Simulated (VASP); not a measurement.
# Electronic density of states of Nb

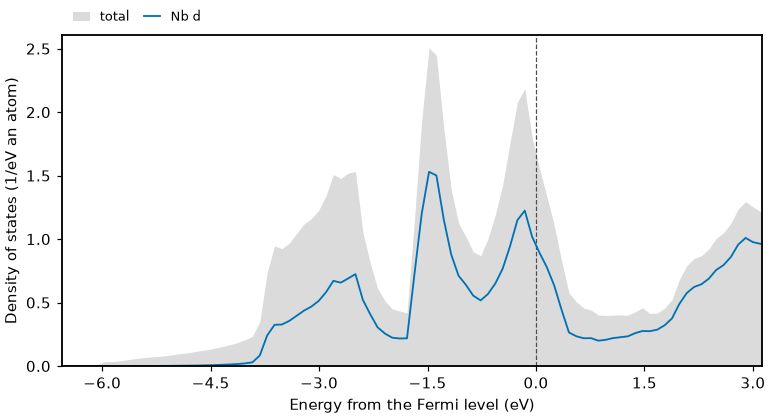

Nb (space group Im3̄m, No. 229), a = 3.302 Å. Computed with r²SCAN in VASP (12 × 12 × 12 k-points). The cell was relaxed with r²SCAN. Zero is the Fermi level.

The density of states at the Fermi level is 1.7 per eV and atom; within 0.3 eV of it the states are mostly Nb d (about 55 %). By $\gamma = \pi^2 k_B^2 N(E_F)/3$ this means an electronic heat capacity of 3.9 mJ/(mol K²) times the temperature, before electron–phonon coupling raises it. From about −6.1 eV up to zero the filled states follow one another without a break and hold 5 electrons an atom; taken together they are mainly Nb d (about 50 %). The run's other 8 electrons an atom lie deeper. The curves by orbital and the shares of the total count only what lies inside spheres round the atoms; the rest lies between them.

Run time: 36 s on 2 MPI ranks of Intel Xeon Platinum 8259CL at 2.50GHz (Skylake/Cascade Lake), shared host (VASP, SCF and DOS, r2SCAN, Nb, 1 atom, k-mesh 12×12×12, cutoff 400 eV).
